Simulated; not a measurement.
# Angle-resolved view of trilayer T-SnO2, part 3 of 4

Aim: the bands that angle-resolved photoemission would see on trilayer T-SnO2, and the vacuum level.

DFT, r2SCAN, plane-wave PAW, default files, scalar-relativistic (the session's first sound run).

So far, gap on the k-mesh (eV): step 2 (the crystal that the slab is cut from) 2.61.

## Step 4: Layer-resolved bands, DOS and potential (continued)

Peaks of A(k,E) at the labelled points: for each region the eleven nearest the zero at most, each over 6 % of that point's highest, and the highest may be left out; weight and spread sum the levels within three half widths or 0.3 eV, so near peaks share levels. Peaks of the spectral function:

```
point  weight on  E (eV)  A (1/eV)  weight near the peak  rms spread of levels (eV)
    K      total   -3.78     9.328                     6                      0.044
    K      total   -2.72      5.01                     3                      0.039
    K      total    -0.3     6.955                     6                      0.139
    K        top   -3.78     3.143                     2                      0.039
    K        top   -2.72     1.683                     1                      0.034
    K        top    -0.3     2.538                     2                       0.12
    K     middle   -3.78     3.042                     2                      0.054
    K     middle   -2.72     1.644                     1                      0.047
    K     middle   -0.42     2.058                     2                       0.17
    K     middle   -0.14     2.037                     2                       0.17
    Γ      total   -3.52     3.983                     3                      0.108
    Γ      total    -1.4     11.89                    14                       0.23
    Γ      total      -1     13.71                    15                      0.273
    Γ      total    3.02     2.591                     3                      0.256
    Γ        top   -3.52     1.406                     1                      0.094
    Γ        top    -1.4     3.955                 4.745                      0.237
    Γ        top      -1     4.573                     5                      0.269
    Γ        top    3.02     1.041                     1                      0.224
    Γ     middle   -1.42     3.989                 4.494                      0.212
    Γ     middle   -1.02      4.59                     5                      0.283
    Γ     middle    2.72     0.882                 0.504                      0.059
    Γ     middle    3.32     0.893                 0.515                      0.059
    M      total   -4.36      4.76                     3                      0.048
    M      total   -3.24     5.024                     3                      0.011
    M      total   -1.28     4.372                     3                       0.11
    M      total    -0.5     7.744                     6                       0.15
    M        top   -4.36     1.608                     1                      0.042
    M        top   -3.24     1.677                     1                      0.009
    M        top   -1.28     1.534                     1                      0.096
    M        top    -0.5     2.577                     2                       0.14
    M     middle   -4.36     1.543                     1                      0.059
    M     middle   -3.26     1.672                     1                      0.013
    M     middle    -1.2     1.328                     1                      0.133
    M     middle   -0.52     2.589                     2                      0.168
```

The DOS has structure finer than the step of the table below, so its rows give means over 2 eV, whole bins alone (the curve runs from -23.2 to 9.01 eV). Peaks (eV: height): total -20.2: 60.0, -16.1: 10.4, -0.6: 16.9; O 2p -4.1: 6.81, -3.1: 5.57, -1.4: 8.86, -0.6: 16.4; Sn 5p -4.1: 1.81, 7.9: 2.52, 8.3: 2.31, 8.6: 2.31; Sn 5s -6.4: 2.53, 5.6: 1.23, 6.1: 3.02, 6.5: 1.85; O 2s -21.2: 2.17, -17.9: 3.76, -17.1: 2.47, -16.1: 7.67.

The DOS by E, zero at the valence-band maximum; means over each step; values in states/eV/cell:

```
E (eV)   total     O 2p    Sn 5p    Sn 5s     O 2s    Sn 4d
   -22    2.00   0.0208   0.0217  0.00821    0.361     1.59
   -20    13.0   0.0998   0.0692   0.0302    0.324     12.5
   -18    3.04   0.0383    0.497    0.196     1.99    0.300
   -16    2.96   0.0141    0.194   0.0309     2.20    0.511
   -14       0        0        0        0        0        0
   -12       0        0        0        0        0        0
   -10       0        0        0        0        0        0
    -8       0        0        0        0        0        0
    -6    2.27     1.28  0.00332    0.843    0.117  0.00753
    -4    4.81     3.55    0.770    0.182    0.231   0.0216
    -2    4.96     4.37    0.418  0.00957   0.0728   0.0285
     0    5.96     5.79   0.0300  0.00559  0.00686   0.0519
     2  0.0157  0.00414   3.0e-4  0.00830  0.00242        0
     4   0.611    0.207   0.0358    0.273   0.0775   6.0e-4
     6    2.58    0.966    0.206     1.18    0.116  0.00159
     8    2.33    0.203     1.58   0.0438    0.221  0.00128
```

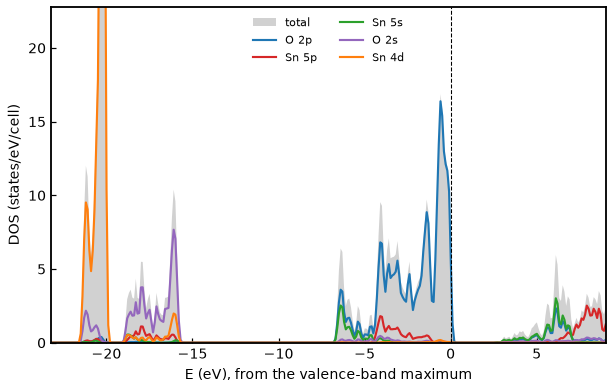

DOS, plotted against E. The peaks of deep states run off the scale.

Sums over each group's atoms; a table of it gives point samples, which can step over narrow peaks. The DOS of the group by E, zero at the valence-band maximum; 7 of 17 lines; values in states/eV:

```
E (eV)  other layers: O 2p  middle: O 2p  layer 1: O 2p  layer 3: O 2p  middle: Sn 5p  layer 2: Sn 5p  other layers: Sn 5p
 -22.5                   0             0              0              0              0               0                    0
 -20.0              0.0166        0.0160        0.00830        0.00832        0.00734         0.00753              0.00753
 -17.5              0.0116        0.0116        0.00580        0.00582          0.167           0.167                0.167
 -15.0                   0             0              0              0              0               0                    0
 -12.5                   0             0              0              0              0               0                    0
 -10.0                   0             0              0              0              0               0                    0
  -7.5                   0             0              0              0              0               0                    0
  -5.0               0.182         0.179         0.0904         0.0912         9.9e-4          9.6e-4               9.6e-4
  -2.5                1.16          1.19          0.576          0.587          0.165           0.160                0.160
   0.0                1.70          2.22          0.745          0.951        0.00534         0.00441              0.00441
   2.5              7.5e-4       0.00138         5.0e-4         2.4e-4              0          1.8e-5               1.8e-5
   5.0               0.149         0.143         0.0737         0.0752         0.0226          0.0234               0.0234
   7.5              0.0484        0.0487         0.0259         0.0225          0.429           0.392                0.392
```

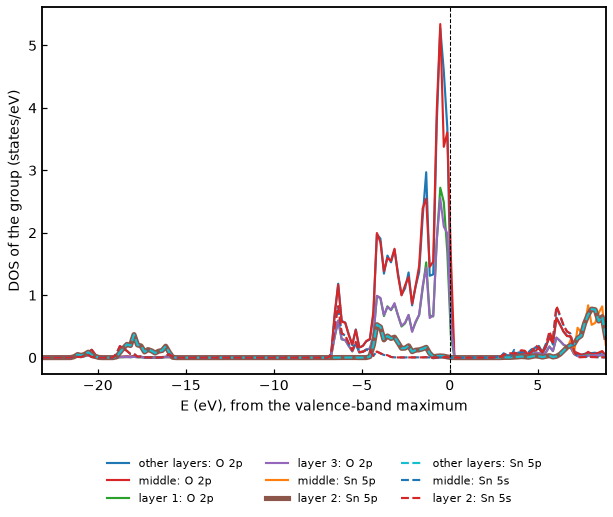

DOS of the group, plotted against E.

Simulated valence spectra by photon energy, shown to 13 eV, since a deeper line would dwarf them at some energies; the 100 % can be that line's tail at the edge; this run's widths, added to any smearing of the DOS itself: Gaussian 0.1 eV, Lorentzian 0.1 eV plus 0.08 an eV of depth. Intensity against binding energy, zero at the valence-band maximum; values in % of the maximum within 13 eV:

```
binding energy (eV)  21.2 eV  60 eV  150 eV  1486.7 eV  8047.8 eV
                  0     45.7   43.5    45.1       42.1       8.32
                  2     27.0   26.7    27.3       40.7       18.8
                  4     33.1   32.8    35.5       83.9       60.7
                  6     11.0   12.7    13.9       64.5       85.3
                  8    0.839   2.63    1.43       18.5       9.13
                 10    0.274   2.86    1.02       23.2       7.59
                 12        -   4.29    1.48       36.9       11.2
```

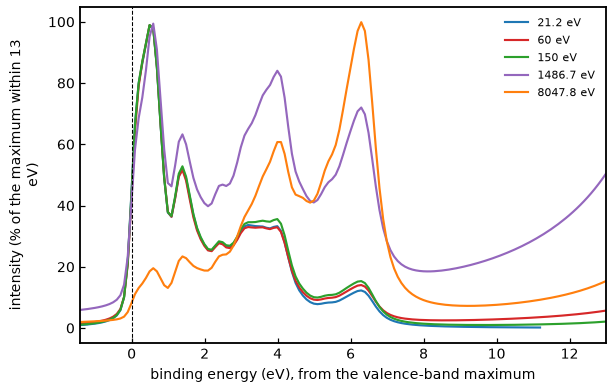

Intensity against binding energy.

Maxima picked by a test of local sharpness, so broad peaks and shoulders can be missing; peaks within 0.45 eV of a curve's cut are left out. Valence peaks, by row:

```
photon energy (eV)  binding energy (eV)  height (% of the maximum within 13 eV)  main shell  its share (%)
              21.2                6.266                                   12.31        O 2p          99.47
              21.2                3.966                                   33.38        O 2p           94.7
              21.2                3.166                                   33.67        O 2p          95.76
              21.2                2.416                                   28.14        O 2p          96.87
              21.2                1.366                                   52.33        O 2p          98.64
              21.2               0.5163                                     100        O 2p          99.83
                60                20.32                                   289.1       Sn 4d          99.15
                60                6.266                                   14.08        O 2p          82.52
                60                3.966                                   33.02        O 2p          90.84
                60                2.416                                   27.84        O 2p          92.94
                60                1.366                                   51.91        O 2p          95.11
                60               0.5163                                     100        O 2p          95.26
               150                20.37                                   31.81       Sn 4d          77.69
               150                16.27                                   25.98        O 2s          89.29
               150                6.266                                   15.39        O 2p          78.97
               150                3.966                                   35.69        O 2p          87.87
               150                2.416                                   28.48        O 2p          94.96
               150                1.366                                   53.05        O 2p           96.8
               150               0.5163                                     100        O 2p          99.23
              1487                20.32                                    2323       Sn 4d          98.27
              1487                16.37                                   357.8       Sn 4d          61.58
              1487                6.266                                   72.09       Sn 5s          60.03
              1487                4.016                                   84.17       Sn 5p          29.63
              1487                2.466                                   46.98        O 2p          32.38
              1487                1.366                                   63.49        O 2p          45.63
              1487               0.5663                                     100        O 2p          55.91
              8048                20.32                                   599.9       Sn 4d          96.29
              8048                16.32                                   122.1        O 2s          45.55
              8048                6.316                                     100       Sn 5s          91.98
              8048                4.066                                   61.26       Sn 5p          46.78
              8048                1.416                                   23.46       Sn 5p          50.85
              8048               0.5663                                   19.55       Sn 4d          50.85
```

The planar mean, electrostatic potential oscillates, so the rows of the table below give means over windows of 2.58 Å about each position, cut where the curve ends. Its maxima inside the range that stand out by 2 % of the span (Å: eV): 8.8: -0.751, 11.3: 8.26, 13.9: -0.754, 16.5: 8.26, 19.1: -0.751. Its minima: 8.1: -7.61, 9.4: -7.63, 13.3: -7.63, 14.6: -7.63, 18.4: -7.63, 19.7: -7.61.

From the valence-band maximum. The planar mean, electrostatic potential by z; means over each step:

```
z (Å)  planar mean, electrostatic potential (eV)
 1.29                                       8.42
 3.87                                       8.42
 6.45                                       6.31
 9.03                                      -3.81
11.61                                       5.91
14.19                                      -3.78
16.77                                       5.88
19.35                                      -3.75
21.93                                       8.10
24.51                                       8.42
27.09                                       8.42
```

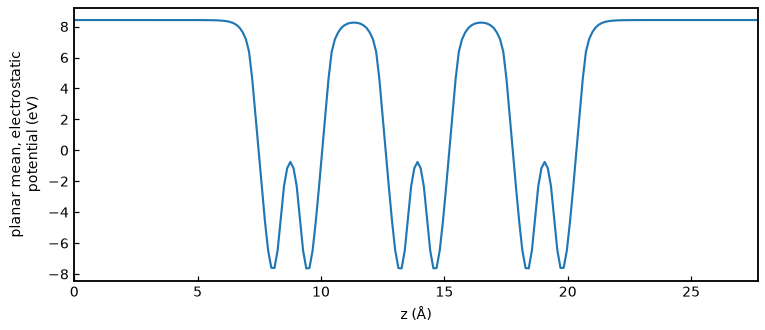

Planar mean, electrostatic potential against z.

The intensity has structure finer than the step of the table below, so its rows give means over 2 eV, whole bins alone (the curve runs from -23.2 to 1.41 eV). Peaks (eV: height): O K -0.5: 100.0; O K, E along x -0.7: 82.1; O K, E along y -0.7: 82.1; O K, E along z -0.3: 187.

Shapes are the site's partial DOS without matrix elements, which overweights lines from ligand s bands. Table of intensity by emission energy less the core level's binding energy, zero at the valence-band maximum; means over each step; values in % of the unpolarised maximum:

```
emission energy less the core level's binding energy (eV)    O K  O K, E along x  O K, E along y  O K, E along z
                                                      -22  0.309           0.268           0.268           0.392
                                                      -20  0.562           0.536           0.536           0.613
                                                      -18  0.340           0.264           0.264           0.491
                                                      -16  0.224           0.230           0.230           0.211
                                                      -14  0.155           0.171           0.171           0.124
                                                      -12  0.204           0.235           0.235           0.143
                                                      -10  0.371           0.446           0.446           0.221
                                                       -8   1.39            1.83            1.83           0.519
                                                       -6   9.93            13.3            13.3            3.22
                                                       -4   26.8            30.6            30.6            19.1
                                                       -2   37.5            40.6            40.6            31.1
                                                        0   46.2            30.8            30.8            77.0
```

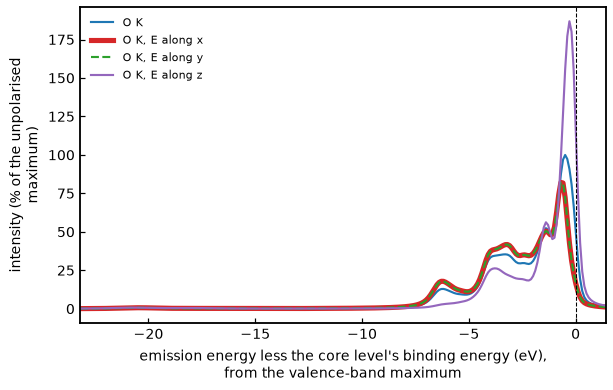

Intensity against emission energy less the core level's binding energy.

Recipe: projected DOS times atomic cross section and asymmetry factor (unpolarised light, 54.7° from the beam), occupied states only, Fermi edge at 300 K, a Lorentzian width of 0.1 eV growing by 0.08 eV per eV of binding energy, and a resolution of 0.1 eV. Each atom is damped by exp[−depth/(λ cos θ)], θ = 0° from the normal, λ from the universal curve. Curves are cut 10 eV under the photon energy, above any shell that the free atom's threshold puts out of reach, or at the lower edge of the window: 11.2 eV at 21.2 eV, 23.2 eV at 60 eV, 23.2 eV at 150 eV, 23.2 eV at 1486.7 eV and 23.2 eV at 8047.8 eV. Matrix elements of the solid and inelastic losses aren't modelled, nor non-dipole terms, which matter above 3 keV.

How the area divides among the shells (%):

```
shell  21.2 eV  60 eV  150 eV  1486.7 eV  8047.8 eV
 O 2s      0.0    2.9    27.3        8.1       11.5
 O 2p     98.1   18.9    53.1        1.6        0.4
Sn 5s      0.0    0.1     0.9        1.3        9.3
Sn 5p      1.9    0.1     0.5        1.2        4.7
Sn 4d      0.0   78.0    18.1       87.8       74.1
```

Cross sections used, in Mb an electron:

```
shell  21.2 eV  60 eV  150 eV  1486.7 eV  8047.8 eV
 O 2s        -   0.41    0.15     9.4e-4     7.3e-6
 O 2p      2.7   0.89   0.098     6.3e-5     9.4e-8
Sn 5s   0.0091  0.050   0.020     6.1e-4     2.4e-5
Sn 5p     0.64  0.028  0.0077     3.7e-4     7.9e-6
Sn 4d        -    4.0   0.036     0.0037     1.7e-5
```

Regions along c: top from 16.5 to 24.0 Å, middle from 11.3 to 16.5 Å.

States with weight above 0.08 nearest the zero at K of the zone, within the window kept, -6.6 to 5.3 eV (levels that the program groups as degenerate share a row):

```
E (eV)  weight, total  weight, top  weight, middle
 -6.56           1.00         0.31            0.39
 -3.83           2.00         0.46            1.08
 -3.77           2.00         0.99            0.02
 -3.72           2.00         0.55            0.91
 -2.76           1.00         0.23            0.54
 -2.71           1.00         0.50            0.00
 -2.66           1.00         0.27            0.46
 -0.45           2.00         0.50            1.01
 -0.29           2.00         1.00            0.00
 -0.11           2.00         0.51            0.99
```

States with weight above 0.08 nearest the zero at Γ of the zone, within the window kept, -6.6 to 5.3 eV (levels that the program groups as degenerate share a row):

```
E (eV)  weight, total  weight, top  weight, middle
 -1.44           2.00         0.38            1.24
 -1.42           2.00         1.00            0.00
 -1.41           2.00         0.62            0.76
 -1.07           1.00         0.25            0.49
 -1.00           2.00         0.39            1.21
 -0.98           2.00         1.00            0.00
 -0.97           2.00         0.61            0.79
 -0.80           1.00         0.49            0.01
 -0.53           1.00         0.26            0.49
  2.71           1.00         0.26            0.48
```

States with weight above 0.08 nearest the zero at M of the zone, within the window kept, -6.6 to 5.3 eV (levels that the program groups as degenerate share a row):

```
E (eV)  weight, total  weight, top  weight, middle
 -3.23           1.00         0.33            0.35
 -1.42           1.00         0.24            0.52
 -1.29           1.00         0.49            0.02
 -1.15           1.00         0.27            0.46
 -0.55           1.00         0.22            0.55
 -0.52           1.00         0.50            0.00
 -0.51           1.00         0.28            0.45
 -0.48           1.00         0.27            0.46
 -0.30           1.00         0.49            0.02
 -0.13           1.00         0.24            0.52
```

The largest force component on a free atom is 0.034 eV/Å, a little over the usual target of 0.03 eV/Å.

Wall times in the study that this comes from, which may hold more runs than are used here (SnO2, cutoff 500 eV), all on 4 threads of Arm Neoverse V2, shared host:

| run | level | atoms | k-mesh | dense mesh | wall time |
| --- | --- | --- | --- | --- | --- |
| SCF, fields at the nuclei and DOS | r2SCAN | 6 | 12×12×4 | 18×18×4 | 12 s |
| relaxation of atoms | r2SCAN+D3(BJ) | 9 | 6×6×1 | – | 16 s |
| SCF, states at listed k-points, fields at the nuclei and DOS | r2SCAN | 9 | 12×12×1 | – | 20 s |
| SCF and bands | r2SCAN, spin-orbit | 9 | 12×12×1 | – | 4.4 min |

(Continued in part 4 of 4.)

[Logs are printed without paths, hosts, clocks, repeated set-up lines and the standing remarks that a program may print on its own settings, such as how far it seeks lower states.]

[Hosts, paths, dates, database ids (printed as entryN), source tags and the programs' standing remarks are cut or masked in the printed files.]

[Maps of the electrostatic potential energy from the program leave out the sawtooth potential of an applied field or a dipole correction, so their vacuum need not be flat; work functions include it.]
